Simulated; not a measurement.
**ScAl3: energy landscapes**

This session takes ScAl3 and sets out to see how energy and stress answer to the strain pattern (0, 0, 0, 0, 1, 0), map the energy as atom 2 (Al) is pushed off its site and measure how stiffly atom 2 (Al) is held.

Computed with an electronic-structure code (DFT PBEsol, scalar-relativistic, plane waves, PAW, unless a step's input says otherwise).

2 further runs of the same task are left out: 1 that didn't finish, 1 set aside as unsound or not needed. Runs told in other sessions of the task aren't counted.

**1. Starting point**

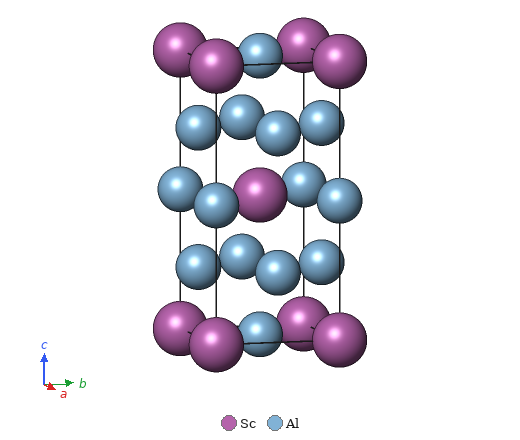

Start, viewed slightly off an axis; scandium pink, aluminium light blue. Atoms on the faces are drawn again on the opposite ones. The cell drawn here is the conventional one.

Coordinates:

```
CELL_PARAMETERS angstrom
-1.99574 1.99574 4.36982
1.99574 -1.99574 4.36982
1.99574 1.99574 -4.36982
ATOMIC_POSITIONS crystal
Sc 0.00000 0.00000 0.00000
Al 0.75000 0.25000 0.50000
Al 0.25000 0.75000 0.50000
Al 0.50000 0.50000 0.00000
```

It goes back to an entry of the Materials Project, which need not be the stable form.

It is the result of an earlier relaxation at this level (volume 17.40 Å³/atom; gap on the mesh: none (metal)).

**2. The reference cell**

The reference gives a free energy of -3686.5307 eV, pressure -0.01 GPa, largest force 0.000 eV/Å and gap on the mesh none (metal). It was computed beforehand with the settings of the runs below.

**3. Setting up energy and stress against strain**

The cell is strained by ε times the Voigt pattern (0, 0, 0, 0, 1, 0) (xx, yy, zz, yz, xz, xy; engineering shear), with fractional coordinates fixed (clamped ions). The stress on the pattern is the sum of the stress components weighted by it, tension positive.

**4. ε = -0.1000**

File input.yaml:

```yaml
crystal:
  lattice:
    - [-2.2142298044, 1.9957388893, 4.469605246]
    - [1.7772479742, -1.9957388893, 4.270031357]
    - [2.2142298044, 1.9957388893, -4.469605246]
  atoms:
    - { symbol: Sc, position: [0.0, 0.0, 0.0] }
    - { symbol: Al, position: [0.75, 0.25, 0.5] }
    - { symbol: Al, position: [0.25, 0.75, 0.5] }
    - { symbol: Al, position: [0.5, 0.5, 0.0] }
basis:
  ecutwfc: 420
kpoints:
  mp_grid: { grid: [16, 16, 16] }
hamiltonian:
  xc: pbesol
scf:
  occupations: { method: gaussian, width: 0.15 }
output:
  forces: true
  stress: true
  eigenvalues: true
  write_density: true
  write_potential: true
  elf: true
  volumetric_format: npy
```

Launch:

```
dft run input.yaml --threads 1 --pin off --max-ram 2560MiB --backend cpu --events-out ev --progress --plain --runs-dir out
```

The log of the run (excerpt; [...] marks lines left out):

```text
Warning: RAYON_NUM_THREADS=1 ignored (pool sized by the plan → 1); use --threads N
[...]
Pseudopotentials: kind: paw
Pseudopotential: Sc, paw, valence charge 11, recommended cutoff 420 eV (normal), Sc.paw
Pseudopotential: Al, paw, valence charge 3, recommended cutoff 420 eV (normal), Al.paw
Functional definition: PBEsol
[...]
Crystal: 4 atoms, lattice volume = 69.445 Å³
Basis set: ecut = 420 eV, 1357 PW (Γ), exchange–correlation on 72×72×72 points (8 copies of the dense FFT grid, shifted against one another)
Bands: 14, of which v1, the nominal top of the filled ones, is band 10 counted from 1 (9 counted from 0)
Symmetry: 4 space group operations
Space group: C2/m (ITA 12), of the structure as read, at distance tolerance 4.1e-5 Å
k-points: 1098 of 4096
[...]
SCF iter   1: F=—  HF=-3686.382604 eV  |F-HF|=—  |Δ(HF+E_count)|=         —  Δρ=4.28e-3  dr2=1.78e-2  ethr=1.77e-3  ⟨swp⟩=5.4  Hψ=92057  notcnv=0
[...]
SCF iter   6: F=-3686.377277 eV  HF=-3686.377277 eV  |F-HF|=3.90e-9  |Δ(HF+E_count)|=   3.94e-8  Δρ=2.74e-6  dr2=5.70e-9  ethr=5.00e-10  ⟨swp⟩=8.1  Hψ=95850  notcnv=0
[...]
SCF converged after 6 iterations
Free energy (F): -3686.377277 eV
[...]
E sigma→0 (E₀):  -3686.365091 eV
Entropy (-TS):   -0.024372 eV (-6.093 meV/atom)
Fermi energy:    8.629268 eV
[...]
--- Forces (eV/Å), atoms counted from 1 ---
  atom   1  Sc    -0.00000000     0.00000000    -0.00000000
  atom   2  Al    -0.08911466     0.00000000    -0.03963673
  atom   3  Al     0.08911466    -0.00000000     0.03963673
  atom   4  Al     0.00000000     0.00000000     0.00000000
[...]
--- Stress (GPa, compression-positive) ---
        1.331502      -0.000000       7.021958
       -0.000000       0.132047      -0.000000
        7.021958      -0.000000       1.333523
  P = ⅓ Tr σ = 0.9324 GPa (9.324 kbar)
--- Band table (eV; the first three rows and the last of 1098) ---
  k-point 0: bands = ["-39.9344", "-18.7418", "-18.7196", "-18.7151", "-0.9277", "6.0534", "6.3814", "7.4598", "7.5601", "7.8416", "9.4632", "10.2386", "10.3655", "10.6737"]
[...]
```

Run time: 79 s. Hardware: 1 thread of Intel Xeon Platinum 8259CL at 2.50GHz (Skylake/Cascade Lake), shared host; peak memory 1.1 GiB.

The maps below are laid out on this run's own conventional cell (a, b, c = 9.250, 3.991, 3.996 Å).

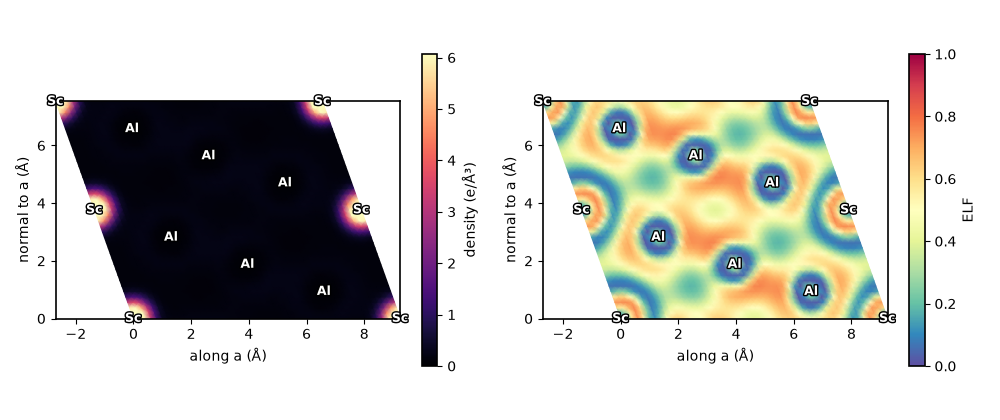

Density (left) and ELF (right) in a lattice plane of the grid's cell (edges 9.25 and 4.00 Å, at 0.000 of the third edge), which holds Sc and Al. Only atoms in the plane are labelled; the density scale stops at 6.07 e/Å³. Both are smooth fields of the valence electrons: close to the nuclei they are not physical.

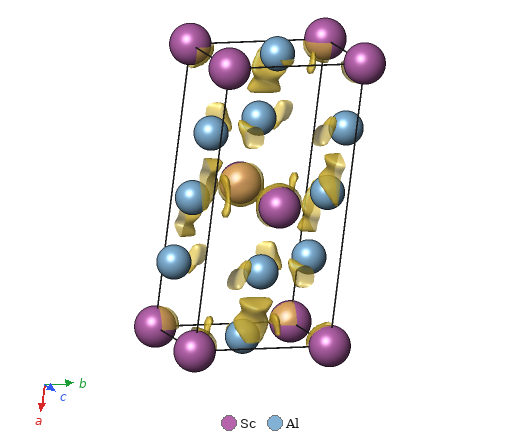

Surface of ELF = 0.71, drawn in one cell.

The highest ELF values outside the cores: 0.77 on the Al–Al line, 1.2 Å from Al.

**5. Point ε = 0.0750**

File input.yaml:

```yaml
crystal:
  lattice:
    - [-1.831870703, 1.9957388893, 4.2949780932]
    - [2.1596070756, -1.9957388893, 4.4446585098]
    - [1.831870703, 1.9957388893, -4.2949780932]
  atoms:
    - { symbol: Sc, position: [0.0, 0.0, 0.0] }
    - { symbol: Al, position: [0.75, 0.25, 0.5] }
    - { symbol: Al, position: [0.25, 0.75, 0.5] }
    - { symbol: Al, position: [0.5, 0.5, 0.0] }
basis:
  ecutwfc: 420
kpoints:
  mp_grid: { grid: [16, 16, 16] }
hamiltonian:
  xc: pbesol
scf:
  occupations: { method: gaussian, width: 0.15 }
output:
  forces: true
  stress: true
  eigenvalues: true
```

Launch:

```
dft run input.yaml --threads 1 --pin off --max-ram 2560MiB --backend cpu --events-out ev --progress --plain --runs-dir out
```

The log of the run (excerpt; [...] marks lines left out):

```text
Warning: RAYON_NUM_THREADS=1 ignored (pool sized by the plan → 1); use --threads N
[...]
Pseudopotentials: kind: paw
Pseudopotential: Sc, paw, valence charge 11, recommended cutoff 420 eV (normal), Sc.paw
Pseudopotential: Al, paw, valence charge 3, recommended cutoff 420 eV (normal), Al.paw
Functional definition: PBEsol
[...]
Crystal: 4 atoms, lattice volume = 69.522 Å³
Basis set: ecut = 420 eV, 1361 PW (Γ), exchange–correlation on 72×72×72 points (8 copies of the dense FFT grid, shifted against one another)
Bands: 14, of which v1, the nominal top of the filled ones, is band 10 counted from 1 (9 counted from 0)
Symmetry: 4 space group operations
Space group: C2/m (ITA 12), of the structure as read, at distance tolerance 4.1e-5 Å
k-points: 1098 of 4096
[...]
SCF iter   1: F=—  HF=-3686.449847 eV  |F-HF|=—  |Δ(HF+E_count)|=         —  Δρ=4.25e-3  dr2=1.78e-2  ethr=1.77e-3  ⟨swp⟩=5.4  Hψ=92054  notcnv=0
[...]
SCF iter   6: F=-3686.444502 eV  HF=-3686.444502 eV  |F-HF|=3.96e-9  |Δ(HF+E_count)|=   3.87e-8  Δρ=2.71e-6  dr2=5.69e-9  ethr=5.00e-10  ⟨swp⟩=5.1  Hψ=66876  notcnv=0
[...]
SCF converged after 6 iterations
Free energy (F): -3686.444502 eV
[...]
E sigma→0 (E₀):  -3686.432444 eV
Entropy (-TS):   -0.024116 eV (-6.029 meV/atom)
Fermi energy:    8.605032 eV
[...]
--- Forces (eV/Å), atoms counted from 1 ---
  atom   1  Sc     0.00000000     0.00000000     0.00000000
  atom   2  Al     0.06670023     0.00000000    -0.02211472
  atom   3  Al    -0.06670023    -0.00000000     0.02211472
  atom   4  Al     0.00000000     0.00000000     0.00000000
[...]
--- Stress (GPa, compression-positive) ---
        0.731349       0.000000      -5.265226
        0.000000       0.060047      -0.000000
       -5.265226      -0.000000       0.763256
  P = ⅓ Tr σ = 0.5182 GPa (5.182 kbar)
--- Band table (eV; the first three rows and the last of 1098) ---
  k-point 0: bands = ["-39.9505", "-18.7546", "-18.7339", "-18.7313", "-0.9325", "6.0530", "6.3621", "7.4794", "7.5541", "7.7736", "9.6354", "10.2268", "10.3529", "10.6129"]
[...]
```

Wall time 62 s (1 thread of Intel Xeon Platinum 8259CL at 2.50GHz (Skylake/Cascade Lake), shared host); peak memory 1.2 GiB.

**6. Point ε = -0.0500**

Edit input.yaml of step 5 so:

```diff
@@ -2,5 +2,5 @@
   lattice:
-    - [-1.831870703, 1.9957388893, 4.2949780932]
-    - [2.1596070756, -1.9957388893, 4.4446585098]
-    - [1.831870703, 1.9957388893, -4.2949780932]
+    - [-2.1049843468, 1.9957388893, 4.4197117737]
+    - [1.8864934318, -1.9957388893, 4.3199248293]
+    - [2.1049843468, 1.9957388893, -4.4197117737]
   atoms:
@@ -22 +22,5 @@
   eigenvalues: true
+  write_density: true
+  write_potential: true
+  elf: true
+  volumetric_format: npy
```

Launch:

```
dft run input.yaml --threads 1 --pin off --max-ram 2560MiB --backend cpu --events-out ev --progress --plain --runs-dir out
```

The log of the run (excerpt; [...] marks lines left out):

```text
Warning: RAYON_NUM_THREADS=1 ignored (pool sized by the plan → 1); use --threads N
[...]
Pseudopotentials: kind: paw
Pseudopotential: Sc, paw, valence charge 11, recommended cutoff 420 eV (normal), Sc.paw
Pseudopotential: Al, paw, valence charge 3, recommended cutoff 420 eV (normal), Al.paw
Functional definition: PBEsol
[...]
Crystal: 4 atoms, lattice volume = 69.576 Å³
Basis set: ecut = 420 eV, 1367 PW (Γ), exchange–correlation on 72×72×72 points (8 copies of the dense FFT grid, shifted against one another)
Bands: 14, of which v1, the nominal top of the filled ones, is band 10 counted from 1 (9 counted from 0)
Symmetry: 4 space group operations
Space group: C2/m (ITA 12), of the structure as read, at distance tolerance 4.1e-5 Å
k-points: 1098 of 4096
[...]
SCF iter   1: F=—  HF=-3686.497731 eV  |F-HF|=—  |Δ(HF+E_count)|=         —  Δρ=4.21e-3  dr2=1.77e-2  ethr=1.77e-3  ⟨swp⟩=5.4  Hψ=92107  notcnv=0
[...]
SCF iter   6: F=-3686.492381 eV  HF=-3686.492381 eV  |F-HF|=4.06e-9  |Δ(HF+E_count)|=   3.88e-8  Δρ=2.69e-6  dr2=5.74e-9  ethr=5.00e-10  ⟨swp⟩=8.1  Hψ=95578  notcnv=0
[...]
SCF converged after 6 iterations
Free energy (F): -3686.492381 eV
[...]
E sigma→0 (E₀):  -3686.480495 eV
Entropy (-TS):   -0.023773 eV (-5.943 meV/atom)
Fermi energy:    8.587604 eV
[...]
--- Forces (eV/Å), atoms counted from 1 ---
  atom   1  Sc     0.00000000     0.00000000     0.00000000
  atom   2  Al    -0.04456414     0.00000000    -0.00955532
  atom   3  Al     0.04456414    -0.00000000     0.00955532
  atom   4  Al     0.00000000     0.00000000     0.00000000
[...]
--- Stress (GPa, compression-positive) ---
        0.306940      -0.000000       3.516363
       -0.000000       0.010789      -0.000000
        3.516363      -0.000000       0.354041
  P = ⅓ Tr σ = 0.2239 GPa (2.239 kbar)
--- Band table (eV; the first three rows and the last of 1098) ---
  k-point 0: bands = ["-39.9619", "-18.7636", "-18.7440", "-18.7429", "-0.9358", "6.0528", "6.3483", "7.5044", "7.5498", "7.7141", "9.8155", "10.2183", "10.3439", "10.5145"]
[...]
```

It took 82 s on 1 thread of Intel Xeon Platinum 8259CL at 2.50GHz (Skylake/Cascade Lake), shared host; peak memory 1.1 GiB.

Axes a, b and c in the maps are those of this run's conventional cell (a, b, c = 9.428, 3.991, 3.993 Å).

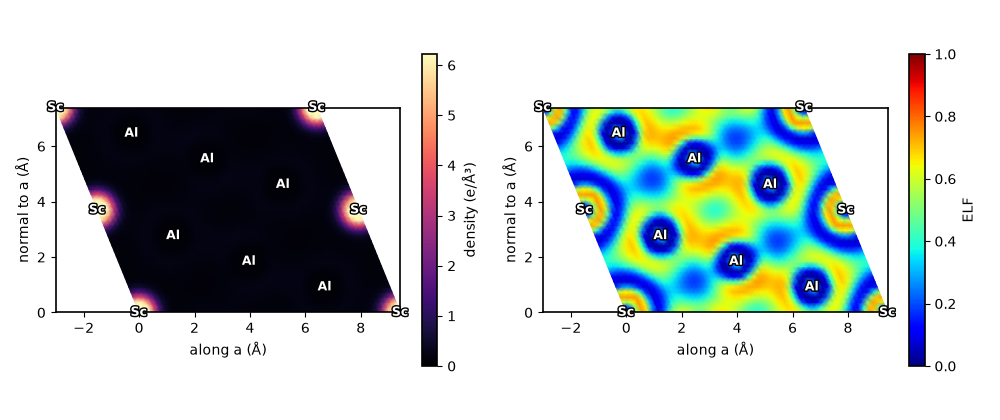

Density (left) and ELF (right) in a lattice plane of the grid's cell (edges 9.43 and 3.99 Å, at 0.000 of the third edge), which holds Sc and Al. Only atoms in the plane are labelled; the density scale stops at 6.22 e/Å³. Both are smooth fields of the valence electrons: close to the nuclei they are not physical.

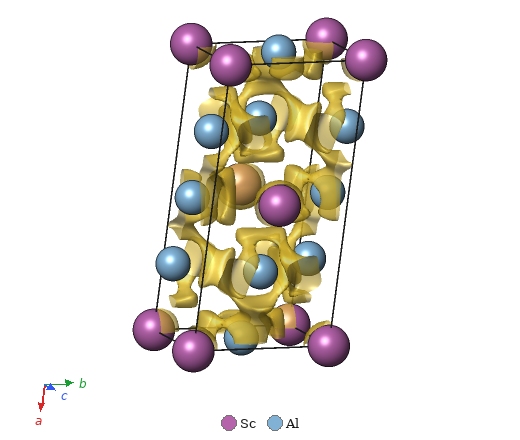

Surface of ELF = 0.67, drawn in one cell.

The highest ELF values outside the cores: 0.74 on the Al–Al line, 1.2 Å from Al; 0.73 beside Al, off the lines to its neighbours, 1.1 Å from Al.

**7. All points together**

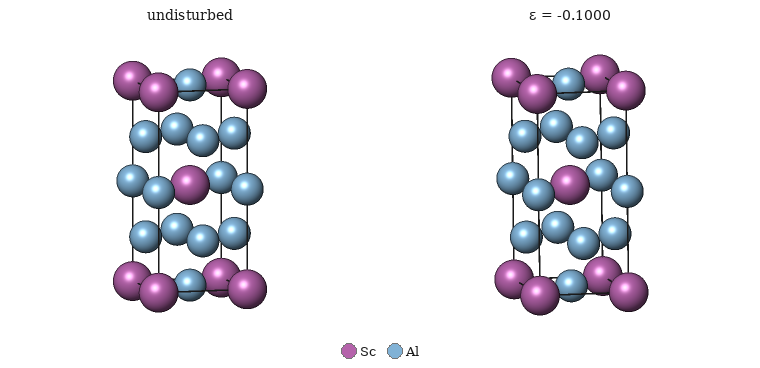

The undisturbed cell and the costliest point of the scan, at one scale, with neighbouring cells.

Collected from the runs (energy zero: the undisturbed cell):

| ε | ΔE (meV/atom) | stress on the pattern (GPa) | pressure (GPa) |
| --- | --- | --- | --- |
| -0.1000 | 38.4 | -7.02 | 0.9 |
| -0.0500 | 9.6 | -3.52 | 0.2 |
| 0.0000 | 0.0 | 0.00 | 0.0 |
| 0.0750 | 21.5 | 5.27 | 0.5 |

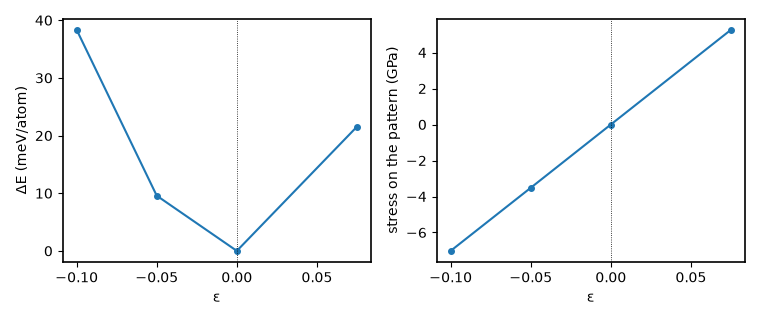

ΔE and stress on the pattern along the scan.

**8. The scan: moving one atom along a line**

Atom 2 (Al) is moved by x along the Cartesian unit vector (0.000, -1.000, 0.000); the cell and all other atoms stay fixed. Forces below are components along that vector, summed over the moved atoms. In a periodic cell its images move with it.

**9. x = -0.300 Å**

File input.yaml:

```yaml
crystal:
  lattice:
    - [-1.9957388893, 1.9957388893, 4.3698183015]
    - [1.9957388893, -1.9957388893, 4.3698183015]
    - [1.9957388893, 1.9957388893, -4.3698183015]
  atoms:
    - { symbol: Sc, position: [0.0, 0.0, 0.0] }
    - { symbol: Al, position: [0.8251601328, 0.25, 0.5751601328] }
    - { symbol: Al, position: [0.25, 0.75, 0.5] }
    - { symbol: Al, position: [0.5, 0.5, 0.0] }
basis:
  ecutwfc: 420
kpoints:
  mp_grid: { grid: [16, 16, 16] }
hamiltonian:
  xc: pbesol
scf:
  occupations: { method: gaussian, width: 0.15 }
output:
  forces: true
  stress: true
  eigenvalues: true
```

Launch:

```
dft run input.yaml --threads 1 --pin off --max-ram 2560MiB --backend cpu --events-out ev --progress --plain --runs-dir out
```

The log of the run (excerpt; [...] marks lines left out):

```text
Warning: RAYON_NUM_THREADS=1 ignored (pool sized by the plan → 1); use --threads N
[...]
Pseudopotentials: kind: paw
Pseudopotential: Sc, paw, valence charge 11, recommended cutoff 420 eV (normal), Sc.paw
Pseudopotential: Al, paw, valence charge 3, recommended cutoff 420 eV (normal), Al.paw
Functional definition: PBEsol
[...]
Crystal: 4 atoms, lattice volume = 69.619 Å³
Basis set: ecut = 420 eV, 1363 PW (Γ), exchange–correlation on 72×72×72 points (8 copies of the dense FFT grid, shifted against one another)
Bands: 14, of which v1, the nominal top of the filled ones, is band 10 counted from 1 (9 counted from 0)
Symmetry: 2 space group operations
Space group: Cm (ITA 8), of the structure as read, at distance tolerance 4.1e-5 Å
k-points: 1098 of 4096 (time reversal used)
[...]
SCF iter   1: F=—  HF=-3686.303870 eV  |F-HF|=—  |Δ(HF+E_count)|=         —  Δρ=3.97e-3  dr2=1.48e-2  ethr=1.77e-3  ⟨swp⟩=5.5  Hψ=92458  notcnv=0
[...]
SCF iter   6: F=-3686.299270 eV  HF=-3686.299270 eV  |F-HF|=3.97e-9  |Δ(HF+E_count)|=   3.49e-8  Δρ=3.11e-6  dr2=5.22e-9  ethr=5.00e-10  ⟨swp⟩=5.1  Hψ=66249  notcnv=0
[...]
SCF converged after 6 iterations
Free energy (F): -3686.299270 eV
[...]
E sigma→0 (E₀):  -3686.287062 eV
Entropy (-TS):   -0.024414 eV (-6.104 meV/atom)
Fermi energy:    8.551992 eV
[...]
--- Forces (eV/Å), atoms counted from 1 ---
  atom   1  Sc    -0.00000000     0.60002843    -0.19096328
  atom   2  Al     0.00000000    -1.56759522     0.08220105
  atom   3  Al    -0.00000000     0.73505630    -0.06029362
  atom   4  Al     0.00000000     0.23250251     0.16905820
[...]
--- Stress (GPa, compression-positive) ---
        1.630255       0.000000       0.000000
        0.000000       1.769202      -0.628710
        0.000000      -0.628710       1.285277
  P = ⅓ Tr σ = 1.5616 GPa (15.616 kbar)
--- Band table (eV; the first three rows and the last of 1098) ---
  k-point 0: bands = ["-39.9736", "-18.7793", "-18.7558", "-18.7543", "-0.9706", "5.9808", "6.2739", "7.4652", "7.6527", "7.6837", "10.1006", "10.1909", "10.2439", "10.3413"]
[...]
```

Wall time 1.9 min (1 thread of Intel Xeon Platinum 8259CL at 2.50GHz (Skylake/Cascade Lake), shared host); peak memory 1.4 GiB.

**10. Point x = 0.200 Å**

Edit input.yaml of step 9 so:

```diff
@@ -7,3 +7,3 @@
     - { symbol: Sc, position: [0.0, 0.0, 0.0] }
-    - { symbol: Al, position: [0.8251601328, 0.25, 0.5751601328] }
+    - { symbol: Al, position: [0.6998932448, 0.25, 0.4498932448] }
     - { symbol: Al, position: [0.25, 0.75, 0.5] }
```

Launch:

```
dft run input.yaml --threads 1 --pin off --max-ram 2560MiB --backend cpu --events-out ev --progress --plain --runs-dir out
```

The log of the run (excerpt; [...] marks lines left out):

```text
Warning: RAYON_NUM_THREADS=1 ignored (pool sized by the plan → 1); use --threads N
[...]
Pseudopotentials: kind: paw
Pseudopotential: Sc, paw, valence charge 11, recommended cutoff 420 eV (normal), Sc.paw
Pseudopotential: Al, paw, valence charge 3, recommended cutoff 420 eV (normal), Al.paw
Functional definition: PBEsol
[...]
Crystal: 4 atoms, lattice volume = 69.619 Å³
Basis set: ecut = 420 eV, 1363 PW (Γ), exchange–correlation on 72×72×72 points (8 copies of the dense FFT grid, shifted against one another)
Bands: 14, of which v1, the nominal top of the filled ones, is band 10 counted from 1 (9 counted from 0)
Symmetry: 2 space group operations
Space group: Cm (ITA 8), of the structure as read, at distance tolerance 4.1e-5 Å
k-points: 1098 of 4096 (time reversal used)
[...]
SCF iter   1: F=—  HF=-3686.433753 eV  |F-HF|=—  |Δ(HF+E_count)|=         —  Δρ=4.09e-3  dr2=1.63e-2  ethr=1.77e-3  ⟨swp⟩=5.4  Hψ=92289  notcnv=0
[...]
SCF iter   6: F=-3686.428736 eV  HF=-3686.428736 eV  |F-HF|=4.02e-9  |Δ(HF+E_count)|=   3.73e-8  Δρ=2.95e-6  dr2=5.45e-9  ethr=5.00e-10  ⟨swp⟩=5.1  Hψ=67337  notcnv=0
[...]
SCF converged after 6 iterations
Free energy (F): -3686.428736 eV
[...]
E sigma→0 (E₀):  -3686.416710 eV
Entropy (-TS):   -0.024052 eV (-6.013 meV/atom)
Fermi energy:    8.564334 eV
[...]
--- Forces (eV/Å), atoms counted from 1 ---
  atom   1  Sc    -0.00000000    -0.39579291    -0.08427701
  atom   2  Al     0.00000000     1.02640230     0.03732592
  atom   3  Al    -0.00000000    -0.47722158    -0.02790446
  atom   4  Al     0.00000000    -0.15338213     0.07485655
[...]
--- Stress (GPa, compression-positive) ---
        0.683836       0.000000       0.000000
        0.000000       0.800131       0.408707
        0.000000       0.408707       0.585005
  P = ⅓ Tr σ = 0.6897 GPa (6.897 kbar)
--- Band table (eV; the first three rows and the last of 1098) ---
  k-point 0: bands = ["-39.9719", "-18.7746", "-18.7534", "-18.7528", "-0.9530", "6.0191", "6.3084", "7.5098", "7.6014", "7.6569", "10.1383", "10.2024", "10.2271", "10.3392"]
[...]
```

It took 1.9 min on 1 thread of Intel Xeon Platinum 8259CL at 2.50GHz (Skylake/Cascade Lake), shared host; peak memory 1.4 GiB.

(Part 1 of 2 ends here.)
